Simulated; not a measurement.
**Run report: La$_{4}$S$_{7}$, geometry relaxation**

System: La$_{4}$S$_{7}$ (I-42m, 11 atoms in the cell).
Method: DFT r2SCAN, scalar-relativistic, plane waves, PAW, no spin polarisation.

The structure derives from a Materials Project entry. It belongs to a series of runs on one base structure; here: volume 24.538 Å³/atom.

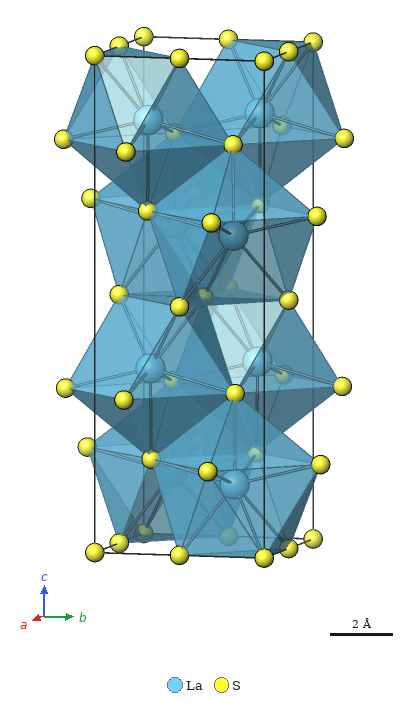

Figure 1. The structure as given in the input (polyhedral view of the cell 2 times as large as that of the calculation, set on its symmetry axes, seen slightly off an axis; polyhedra are completed across the faces of the cell).

Summary:

- outcome: converged
- space group (tolerance 0.01 Å): I-42m (121)
- electrons treated: 86
- free energy: −31424.1447 eV
- Fermi energy: 8.796 eV
- gap on the k-point mesh: none (metallic)
- pressure: −0.18 GPa
- final volume: 269.92 Å³
- largest force (length of the vector) at the end: 0.002 eV/Å
- final cell: a = 9.114 Å, b = 9.114 Å, c = 9.114 Å, α = 143.21°, β = 143.21°, γ = 53.02°
- hardware: 4 threads of Arm Neoverse V1, 24 GiB of memory available, shared host
- wall time: 53 s (CPU time 3.5 min)
- peak memory: 1.4 GiB

The input:
```yaml
crystal:
  lattice:
    - [-2.8763727832, 2.8763727832, 8.1560000039]
    - [2.8763727832, -2.8763727832, 8.1560000039]
    - [2.8763727832, 2.8763727832, -8.1560000039]
  atoms:
    - { symbol: La, position: [0.1089448317, 0.6186642228, 0.0] }
    - { symbol: La, position: [0.6186642228, 0.1089448317, 0.0] }
    - { symbol: La, position: [0.3813357772, 0.3813357772, 0.4902806089] }
    - { symbol: La, position: [0.8910551683, 0.8910551683, 0.5097193911] }
    - { symbol: S, position: [0.4393030416, 0.9227687972, 0.0] }
    - { symbol: S, position: [0.9227687972, 0.4393030416, 0.0] }
    - { symbol: S, position: [0.0772312028, 0.0772312028, 0.5165342445] }
    - { symbol: S, position: [0.5606969584, 0.5606969584, 0.4834657555] }
    - { symbol: S, position: [0.5, 0.0, 0.5] }
    - { symbol: S, position: [0.0, 0.5, 0.5] }
    - { symbol: S, position: [0.0, 0.0, 0.0] }
basis:
  ecutwfc: 500
  ecutrho_ratio: 4
kpoints:
  mp_grid: { grid: [6, 6, 6] }
hamiltonian:
  xc: r2scan
scf:
  occupations: { method: gaussian, width: 0.05 }
output:
  forces: true
  stress: true
  eigenvalues: true
relax:
  f_tol: 0.01
  max_steps: 40
  cell: { stress_tol: 0.1, fix: [volume] }
```

Command:
```bash
dft run input.yaml --threads 4 --pin off --max-ram 8192MiB --backend cpu --events-out ev --progress --plain --runs-dir out
```

What the program printed:
```
basis.fft_grid_basis auto: the FFT boxes are laid along the combinations [[1, 0, 1], [0, 1, 1], [0, 0, 1]] of the cell's own vectors, 5.753, 5.753 and 9.114 Å long. The dense box has 45×45×72 points. Along the cell's own vectors, as sized, it would have 72×72×72, 2.56 times as many. Of the 8 symmetry operations that the crystal satisfies within crystal.symmetry.tolerance (time reversal apart; of a slab, those that keep its plane) the dense box along the cell's own vectors carries 8, and the one as laid loses 6 of those. basis.fft_grid_basis: typed keeps the cell's own vectors: state it where this run's energies or levels are differenced outside the engine with another run's, or held beside a run that keeps those vectors.
Engine: dft, aarch64-unknown-linux-gnu
Pseudopotentials: kind: paw
Pseudopotential: La, paw, valence charge 11, recommended cutoff 500 eV (meta_gga), La.paw
Pseudopotential: S, paw, valence charge 6, recommended cutoff 500 eV (meta_gga), S.paw
Functional definition: r2SCAN
  parameter k0 = 0.174
  parameter k1 = 0.065
  parameter a1 = 4.9479
  exchange = r2scan_x(k0 = k0, k1 = k1, a1 = a1)
  correlation = r2scan_c
Crystal: 11 atoms, lattice volume = 269.915 Å³
Basis set: ecut = 500 eV, 6861 PW (Γ), FFT grids on a1+a3, a2+a3, a3, exchange–correlation on 180×180×288 points (64 copies of the dense FFT grid, shifted against one another)
Bands: 54, of which v1, the nominal top of the filled ones, is band 43 counted from 1 (42 counted from 0)
Symmetry: 8 space group operations
Space group: I-42m (ITA 121), of the structure as read, at distance tolerance 6.5e-5 Å
k-points: 30 of 216 (time reversal used)
Non-local potential: La, projectors of the file, l = 0: 3, l = 1: 2, l = 2: 2, l = 3: 3
Non-local potential: S, projectors of the file, l = 0: 2, l = 1: 2, l = 2: 2
PAW form: soft (Blöchl's): semilocal exchange-correlation on the pseudo side does not see the compensation charge
PAW frozen core: La, regenerated for the run's functional (the file was generated under x = pbe(κ = 0.804, μ = 0.2195149727645171), c = pbe(β = 0.06672455060314922))
PAW frozen core: S, regenerated for the run's functional (the file was generated under x = pbe(κ = 0.804, μ = 0.2195149727645171), c = pbe(β = 0.06672455060314922))
PAW one-centre angular grid: La, 974 points (default); XC on 160 Gauss nodes
PAW one-centre angular grid: S, 302 points (default); XC on 160 Gauss nodes
Initial density: superposition of atomic densities (neutral atoms: chi_scale 0, normalization atom), corrected by the library's trained network
Initial wavefunctions: pseudopotential atomic-orbital guess
Functional: x = r2scan, c = r2scan; τ floored in thin density (d = 2e-4 eV/Å³)
SCF iter   1: F=—  HF=-31423.979224 eV  |F-HF|=—  |Δ(HF+E_count)|=         —  Δρ=8.37e-3  dr2=2.92e-1  dr2_τ=4.40e-2  ethr=1.77e-3  ⟨swp⟩=8.1  Hψ=7704  notcnv=0  defer=40
preconditioner: auto → Resta (q_TF=auto, 2.255 Å⁻¹)  ε∞=4.1  [insulator: Δε(μ)=0.912 eV  Ē_g=11.386 eV  σ=0.050 eV  W_gap=1.00  n_scr=52 (ndim 8)  ℏωp=20.0 eV  f_vac=0.013  D(μ)=0.00/eV (n_scr^D=0)  ε∞_Penn≈4.1]
SCF iter   2: F=—  HF=-31424.149144 eV  |F-HF|=—  |Δ(HF+E_count)|=   1.70e-1  Δρ=4.03e-3  dr2=5.31e-2  dr2_τ=2.49e-3  ethr=3.39e-4  ⟨swp⟩=4.9  Hψ=3666  notcnv=0  defer=185
SCF iter   3: F=—  HF=-31424.144110 eV  |F-HF|=—  |Δ(HF+E_count)|=   5.03e-3  Δρ=1.11e-3  dr2=2.61e-3  dr2_τ=1.15e-4  ethr=6.17e-5  ⟨swp⟩=4.3  Hψ=3016  notcnv=0  defer=185
SCF iter   4: F=—  HF=-31424.144916 eV  |F-HF|=—  |Δ(HF+E_count)|=   8.06e-4  Δρ=3.73e-4  dr2=7.49e-4  dr2_τ=4.26e-5  ethr=3.03e-6  ⟨swp⟩=3.4  Hψ=2908  notcnv=0  defer=185
SCF iter   5: F=—  HF=-31424.144805 eV  |F-HF|=—  |Δ(HF+E_count)|=   1.11e-4  Δρ=1.12e-4  dr2=7.01e-5  dr2_τ=1.03e-6  ethr=8.71e-7  ⟨swp⟩=2.0  Hψ=2060  notcnv=0  defer=185
SCF iter   6: F=—  HF=-31424.144691 eV  |F-HF|=—  |Δ(HF+E_count)|=   1.15e-4  Δρ=5.09e-5  dr2=1.34e-5  dr2_τ=9.73e-7  ethr=8.15e-8  ⟨swp⟩=2.2  Hψ=2869  notcnv=0  defer=185
SCF iter   7: F=—  HF=-31424.144688 eV  |F-HF|=—  |Δ(HF+E_count)|=   2.44e-6  Δρ=2.05e-5  dr2=2.18e-6  dr2_τ=3.54e-8  ethr=1.56e-8  ⟨swp⟩=2.0  Hψ=2075  notcnv=0  defer=185
SCF iter   8: F=-31424.144688 eV  HF=-31424.144688 eV  |F-HF|=5.13e-9  |Δ(HF+E_count)|=   2.43e-7  Δρ=2.41e-6  dr2=3.30e-8  dr2_τ=6.66e-10  ethr=1.16e-10  ⟨swp⟩=19.8  Hψ=11338  notcnv=0
SCF 1 converged in 8 iterations: F = -31424.144688 eV  dr2 = 3.30e-8
  greatest PAW one-centre occupation: 0.967 electrons in one spin orbital (limit 2), on the La atom at site 2 (counted from 0), in its partial waves of l = 0
relax step   1: F+E_penalty+E_count = -31424.14468797 eV  Δ(F+E_penalty+E_count) = +0.000e0 eV  max|allowed force component| = 1.451e-3 eV/Å  Δτ_max = 0.0000 Å  P = -0.176 GPa  Ω = 269.915 Å³  fix = [volume]  reactions: volume -0.176 GPa  (8 SCF iters, dr2 threshold 1.00e-7 eV, accepted)
Initial density: handed on by an earlier stage of this run
Initial wavefunctions: pseudopotential atomic-orbital guess (no wavefunctions were taken with the density)
iter 1 solved again at ethr=1.21e-7 eV; its pass at ethr=3.10e-3 eV (dr2=1.04e-4 eV) is discarded
SCF iter   1: F=—  HF=-31424.144805 eV  |F-HF|=—  |Δ(HF+E_count)|=         —  Δρ=2.59e-6  dr2=3.19e-8  dr2_τ=8.19e-10  ethr=1.21e-7  ⟨swp⟩=4.2  Hψ=12585  notcnv=0
eigensolver tolerance schedule: the retry pair's looser diagonalisation over-reported the residual by 3250.36 of it (diagonalisation noise at 0.14 of the residual, at the tolerance the schedule requests for it); recorded, not acted on — ethr = c·dr2/N_el stays at c = 1.0e-1
preconditioner: auto → Resta (q_TF=auto, 2.255 Å⁻¹)  ε∞=4.2  [insulator: Δε(μ)=0.768 eV  Ē_g=11.136 eV  σ=0.050 eV  W_gap=1.00  n_scr=52 (ndim 8)  ℏωp=20.0 eV  f_vac=0.013  D(μ)=0.00/eV (n_scr^D=0)  ε∞_Penn≈4.2]
SCF iter   2: F=—  HF=-31424.144688 eV  |F-HF|=—  |Δ(HF+E_count)|=   1.17e-4  Δρ=1.56e-6  dr2=1.50e-8  dr2_τ=2.58e-10  ethr=3.71e-11  ⟨swp⟩=3.1  Hψ=4186  notcnv=0
SCF iter   3: F=—  HF=-31424.144688 eV  |F-HF|=—  |Δ(HF+E_count)|=   5.28e-9  Δρ=7.04e-7  dr2=1.87e-9  dr2_τ=2.39e-10  ethr=1.75e-11  ⟨swp⟩=2.0  Hψ=2362  notcnv=0
SCF iter   4: F=-31424.144688 eV  HF=-31424.144688 eV  |F-HF|=8.00e-11  |Δ(HF+E_count)|=  2.55e-10  Δρ=2.93e-7  dr2=1.93e-10  dr2_τ=2.41e-11  ethr=1.00e-12  ⟨swp⟩=10.7  Hψ=8177  notcnv=0
SCF 2 converged in 4 iterations: F = -31424.144688 eV  dr2 = 1.93e-10
  greatest PAW one-centre occupation: 0.967 electrons in one spin orbital (limit 2), on the La atom at site 3 (counted from 0), in its partial waves of l = 0
relax step   2: F+E_penalty+E_count = -31424.14468797 eV  Δ(F+E_penalty+E_count) = -6.075e-9 eV  max|allowed force component| = 1.456e-3 eV/Å  Δτ_max = 0.0000 Å  P = -0.176 GPa  Ω = 269.915 Å³  fix = [volume]  reactions: volume -0.176 GPa  stress off target by 1.45e-2 GPa on what of the cell is left free  SCF on the basis re-selected at this cell (its energy is not comparable with the rows above)  (4 SCF iters)
```

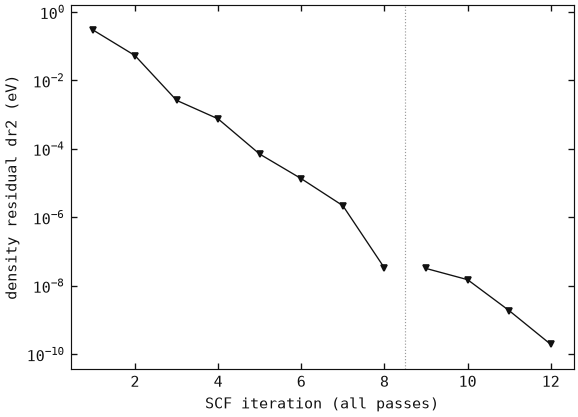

Figure 2. Convergence of the self-consistent field: density residual dr2 against the SCF iteration. The dotted lines part the SCF passes of the relaxation: geometry steps, rejected trials and re-solves on a re-selected basis. The passes take 8 and 4 iterations.

```
basis re-selected at this cell: Δ(F+E_penalty+E_count) = -6.075e-9 eV, ΔP = +0.000 GPa vs the last step (what re-selecting the basis moved, of the pressure what is left beyond the Pulay correction that the steps carried, after the strain that the cell walked since its last selection, with what the two solves' SCF thresholds leave and, on support functions, any second-order correction that the steps lacked; it is no measure of the basis error at this ecutwfc). This SCF's stress stands 1.45e-2 GPa from its target on what of the cell is left free (relax.cell.stress_tol is 1.00e-1 GPa) and its largest allowed force component is 1.46e-3 eV/Å (relax.f_tol is 1.00e-2 eV/Å): within both
SCF converged after 4 iterations
Free energy (F): -31424.144688 eV
Harris-Foulkes:  -31424.144688 eV  (|F-HF|=8.00e-11)
Internal energy: -31424.144688 eV  (E = F + TS)
E sigma→0 (E₀):  -31424.144688 eV
Fermi energy:    8.796211 eV
--- Per-component energies (eV) ---
  E_band       = -184.457086
  E_kinetic    = 1511.496863
  E_local      = -2046.744964  (includes V_loc(G=0)·N_el)
  E_nonlocal   = 576.401858
  E_hartree    = 654.135060
  E_xc         = -1174.719793
  E_vxc        = -1306.631074  (∫ρ·V_xc dr)
  E_paw        = -26019.105499  (= ΣΔE_a)
  E_vpaw       = -290.017047  (= ΣTr[D̂ρ^β])
  E_aug_tail   = 0.000006  (compensation charges beyond the density's cutoff)
  E_vtau       = 62.767194  (kinetic-family band-sum trace: ∫τ·v_τ [+ j·A + Jᵃ·Aᵃ] dr)
  E_ewald      = -4925.113901
  E_core_change = -0.494318  (= ΣΔE_core)
  E_smearing   = -0.000000  (= −TS)
  E_closure    = 0.000000  (closes the sum)
  Σ components = -31424.144688   (vs F -31424.144688, Δ=0.00e0)
--- Forces (eV/Å), atoms counted from 1 ---
  atom   1  La     0.00138867    -0.00138867    -0.00022118
  atom   2  La    -0.00138867     0.00138867    -0.00022118
  atom   3  La    -0.00138867    -0.00138867     0.00022118
  atom   4  La     0.00138867     0.00138867     0.00022118
  atom   5  S      0.00145597    -0.00145597    -0.00113835
  atom   6  S     -0.00145597     0.00145597    -0.00113835
  atom   7  S     -0.00145597    -0.00145597     0.00113835
  atom   8  S      0.00145597     0.00145597     0.00113835
  atom   9  S      0.00000000    -0.00000000    -0.00000000
  atom  10  S     -0.00000000     0.00000000    -0.00000000
  atom  11  S      0.00000000     0.00000000     0.00000000
  max |Σ_I F_I| component: 2.27e-17 eV/Å
--- Stress (GPa, compression-positive) ---
       -0.168551       0.000000       0.000000
        0.000000      -0.168551      -0.000000
       -0.000000      -0.000000      -0.190359
  P = ⅓ Tr σ = -0.1758 GPa (-1.758 kbar)
--- Band table (eV; the first three rows and the last of 30) ---
  k-point 0: bands = ["-24.4750", "-24.4592", "-24.4062", "-24.4062", "-8.3502", "-8.0829", "-8.0751", "-8.0468", "-8.0298", "-7.7510", "-7.7510", "-7.7179", "-7.6757", "-7.6757", "-7.6097", "-7.6097", "-4.8546", "-3.5616", "-3.5616", "-3.5124", "-3.3325", "-3.2685", "-2.5176", "3.7939", "3.7939", "4.9348", "5.3483", "5.3808", "5.4546", "6.1541", "6.1541", "6.3031", "6.3438", "6.5638", "6.5638", "7.0956", "7.1623", "7.2442", "7.2442", "7.5426", "7.5426", "8.0944", "9.1778", "10.2004", "10.2004", "10.6682", "11.1503", "11.4971", "11.5449", "11.6641", "11.6715", "11.6715", "11.7015", "11.7240"]
  k-point 1: bands = ["-24.4661", "-24.4524", "-24.4134", "-24.4134", "-8.3022", "-8.1696", "-8.1381", "-7.9783", "-7.9353", "-7.8600", "-7.8223", "-7.7486", "-7.7482", "-7.7149", "-7.6559", "-7.5940", "-4.6240", "-3.4843", "-3.4152", "-3.3250", "-3.2552", "-3.2116", "-2.6722", "4.0495", "4.0702", "4.7150", "5.4012", "5.4047", "5.5908", "6.0943", "6.1186", "6.1758", "6.2842", "6.3976", "6.4728", "6.7721", "6.8713", "6.9284", "6.9527", "7.3321", "7.4250", "8.0263", "9.5298", "9.6084", "9.7890", "10.8504", "11.2300", "11.4510", "11.5504", "11.6185", "11.6908", "11.6989", "11.7049", "11.7177"]
  k-point 2: bands = ["-24.4475", "-24.4395", "-24.4278", "-24.4276", "-8.3779", "-8.3450", "-8.2460", "-8.2065", "-8.0301", "-7.7810", "-7.7736", "-7.7461", "-7.7090", "-7.6781", "-7.6153", "-7.5625", "-4.2211", "-3.5048", "-3.2866", "-3.0233", "-3.0137", "-2.9373", "-2.8922", "4.4085", "4.6824", "4.7545", "5.2686", "5.3004", "5.4976", "5.7643", "5.8859", "6.0021", "6.0590", "6.2214", "6.2243", "6.4406", "6.4632", "6.6903", "6.9735", "7.1667", "7.3281", "7.6666", "8.1428", "8.3576", "10.9369", "11.2398", "11.4043", "11.4265", "11.5841", "11.5913", "11.5963", "11.7099", "11.7442", "11.7680"]
  k-point 29: bands = ["-24.4715", "-24.4627", "-24.4062", "-24.4062", "-8.2187", "-8.1360", "-8.0423", "-8.0072", "-7.9926", "-7.9730", "-7.7489", "-7.7489", "-7.6678", "-7.6678", "-7.6175", "-7.6175", "-4.4981", "-3.7227", "-3.5771", "-3.5771", "-3.4286", "-3.2795", "-2.5564", "4.0168", "4.0168", "4.9225", "5.4646", "5.5222", "5.9547", "6.1923", "6.2638", "6.2638", "6.3964", "6.4148", "6.4148", "6.9003", "6.9003", "7.1335", "7.1443", "7.1571", "7.4351", "7.4351", "9.6354", "9.9675", "10.2146", "10.2146", "11.2966", "11.4576", "11.5450", "11.6103", "11.6510", "11.6510", "11.7098", "11.7733"]
--- Relaxed structure (1 steps of the walk, 1 accepted, 1 SCFs on fresh bases) ---
  F+E_penalty+E_count = -31424.14468797 eV   max|allowed force component| = 1.456e-3 eV/Å   (the final SCF, on the basis selected at the relaxed cell)
  cell:  # Å, volume = 269.9153 Å³
    - [-2.8763727832, 2.8763727832, 8.1560000039]
    - [2.8763727832, -2.8763727832, 8.1560000039]
    - [2.8763727832, 2.8763727832, -8.1560000039]
  atoms:
    - { symbol: La, position: [0.10894483170000002, 0.6186642228, 0.0] }
    - { symbol: La, position: [0.6186642228, 0.10894483170000002, 0.0] }
    - { symbol: La, position: [0.3813357772, 0.3813357772, 0.49028060889999997] }
    - { symbol: La, position: [0.8910551683, 0.8910551683, 0.5097193911] }
    - { symbol: S, position: [0.4393030416250001, 0.922768797175, 0.0] }
    - { symbol: S, position: [0.922768797175, 0.4393030416250001, 0.0] }
    - { symbol: S, position: [0.07723120282499996, 0.07723120282499996, 0.51653424445] }
    - { symbol: S, position: [0.5606969583750001, 0.5606969583750001, 0.48346575555000004] }
    - { symbol: S, position: [0.5, 0.0, 0.5] }
    - { symbol: S, position: [0.0, 0.5, 0.5] }
    - { symbol: S, position: [0.0, 0.0, 0.0] }
```

Trajectory as extended XYZ (Å, eV, eV/Å), 2 frames, from step=1 to step=2:
```
11
Lattice="-2.8764 2.8764 8.1560 2.8764 -2.8764 8.1560 2.8764 2.8764 -8.1560" Properties=species:S:1:pos:R:3:forces:R:3 step=1 energy=-31424.14469 pressure_GPa=-0.18
La    1.4661   -1.4661    5.9344    0.0014  -0.0014  -0.0002
La   -1.4661    1.4661    5.9344   -0.0014   0.0014  -0.0002
La    1.4102    1.4102    2.2216   -0.0014  -0.0014   0.0002
La    1.4661    1.4661   10.3776    0.0014   0.0014   0.0002
S     1.3906   -1.3906   11.1091    0.0015  -0.0015  -0.0011
S    -1.3906    1.3906   11.1091   -0.0015   0.0015  -0.0011
S     1.4857    1.4857   -2.9531   -0.0015  -0.0015   0.0011
S     1.3906    1.3906    5.2029    0.0015   0.0015   0.0011
S     0.0000    2.8764    0.0000    0.0000   0.0000   0.0000
S     2.8764    0.0000    0.0000    0.0000   0.0000   0.0000
S     0.0000    0.0000    0.0000    0.0000   0.0000   0.0000
11
Lattice="-2.8764 2.8764 8.1560 2.8764 -2.8764 8.1560 2.8764 2.8764 -8.1560" Properties=species:S:1:pos:R:3:forces:R:3 step=2 energy=-31424.14469 pressure_GPa=-0.18
La    1.4661   -1.4661    5.9344    0.0014  -0.0014  -0.0002
La   -1.4661    1.4661    5.9344   -0.0014   0.0014  -0.0002
La    1.4102    1.4102    2.2216   -0.0014  -0.0014   0.0002
La    1.4661    1.4661   10.3776    0.0014   0.0014   0.0002
S     1.3906   -1.3906   11.1091    0.0015  -0.0015  -0.0011
S    -1.3906    1.3906   11.1091   -0.0015   0.0015  -0.0011
S     1.4857    1.4857   -2.9531   -0.0015  -0.0015   0.0011
S     1.3906    1.3906    5.2029    0.0015   0.0015   0.0011
S     0.0000    2.8764    0.0000    0.0000   0.0000   0.0000
S     2.8764    0.0000    0.0000    0.0000   0.0000   0.0000
S     0.0000    0.0000    0.0000    0.0000   0.0000   0.0000
```

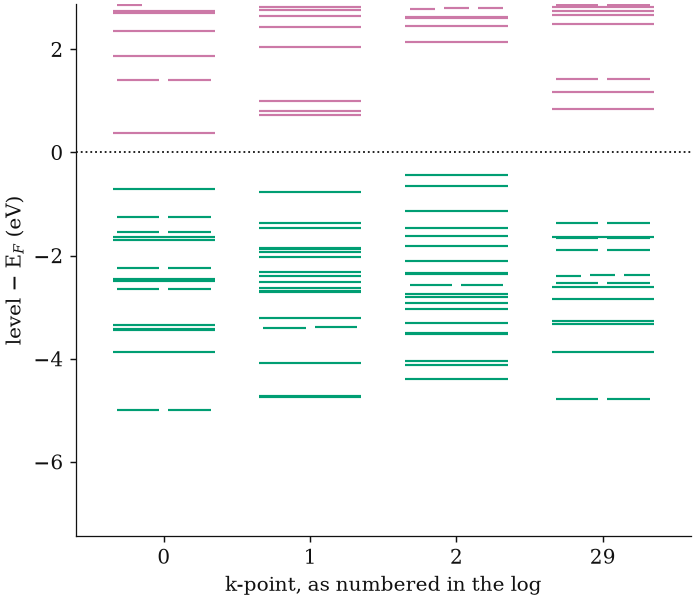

Figure 3. Kohn–Sham levels near the Fermi level (dotted) at the few k-points that the log prints; levels within 0.02 eV of each other stand side by side. The system is metallic on the full mesh.
